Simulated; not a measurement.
**C$_{2}$H$_{3}$AgN (charge +1): single-point calculation**

- system: C$_{2}$H$_{3}$AgN, charge +1
- method: RKS BLYP-D4/def2-TZVPPD

The geometry is a complex of two molecules. The geometry comes from this level: PBE0-D4/def2-TZVP.

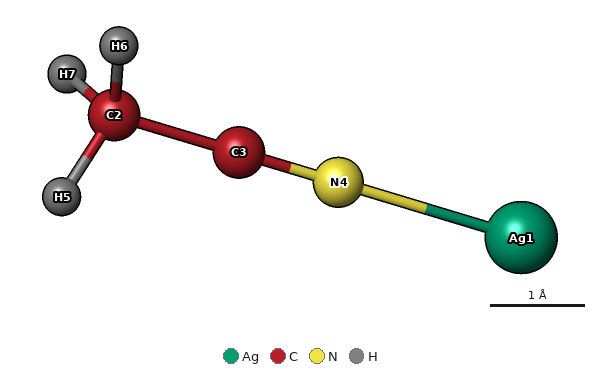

Figure 1. The structure as given in the input (ball-and-stick view, seen at a tilt; atoms are numbered from 1 in the order of the input). Sticks mark near contacts. Bond lengths as drawn: Ag–N 2.11 Å, C–C 1.44 Å, C–H 1.09 Å and C–N 1.15 Å.

The input
```yaml
crystal:
  periodic: [false, false, false]
  atoms:
    - {symbol: Ag, position_ang: [-3.545403, 0.625150, -0.154994]}
    - {symbol: C, position_ang: [1.071398, -0.188723, 0.045723]}
    - {symbol: C, position_ang: [-0.344845, 0.060332, -0.012221]}
    - {symbol: N, position_ang: [-1.471974, 0.258596, -0.059354]}
    - {symbol: H, position_ang: [1.317587, -1.042598, -0.588747]}
    - {symbol: H, position_ang: [1.611232, 0.692815, -0.306034]}
    - {symbol: H, position_ang: [1.362007, -0.405672, 1.075627]}
basis:
  gaussian: {orbitals: "def2-TZVPPD.json"}
total_charge: 1
hamiltonian: {xc: {name: BLYP}, dispersion: d4}
```

Run as:
```bash
dft run in.yaml --threads 4 --pin off --events-out ev --progress --plain --max-ram 9574MiB
```

The program's output
```
Functional definition: BLYP
  name "BLYP"
  cite "Becke, Phys. Rev. A 38, 3098 (1988) doi:10.1103/PhysRevA.38.3098"
  cite "Lee, Yang & Parr, Phys. Rev. B 37, 785 (1988) doi:10.1103/PhysRevB.37.785"
  parameter beta = 0.0042
  parameter a = 0.04918
  parameter b = 0.132
  parameter c = 0.2533
  parameter d = 0.349
  exchange = b88_x(beta = beta)
  correlation = lyp_c(a = a, b = b, c = c, d = d)
1048 factors; their error is unknown
mean field evaluation 1: about -7585.7516 eV, gradient 1.0e2 eV
mean field evaluation 2: about -7522.5083 eV, gradient 1.9e2 eV
mean field evaluation 4: about -7604.2649 eV, gradient 2.4e1 eV
mean field evaluation 8: about -7605.3343 eV, gradient 1.5e-1 eV
mean field evaluation 16: about -7605.3133 eV, gradient 4.0e-4 eV
mean field -7605.31325739 eV, -279.4901071425 hartree, gradient 7.0e-5 eV, S^2 0.000000; 0 other end points of the search recorded, 0 dependent functions left out
reference -7605.31360454 eV, -279.4901199000 hartree; 20, 20 occupied and 198, 198 virtual orbitals, 1048 factors
Total energy: -7605.55140527 eV, -279.4988589156 hartree
```

Summary

| quantity | value |
| --- | --- |
| outcome | converged |
| total energy | −7605.5514 eV |
| mean-field energy | −7605.3136 eV |
| dispersion energy | −0.2378 eV |
| SCF solution under orbital rotations | stable |
| hardware | 4 threads of Intel Xeon @ 2.90GHz, 31 GiB of memory available, shared host |
| wall time | 2.7 s (CPU time 8.8 s) |
| peak memory | 0.43 GiB |
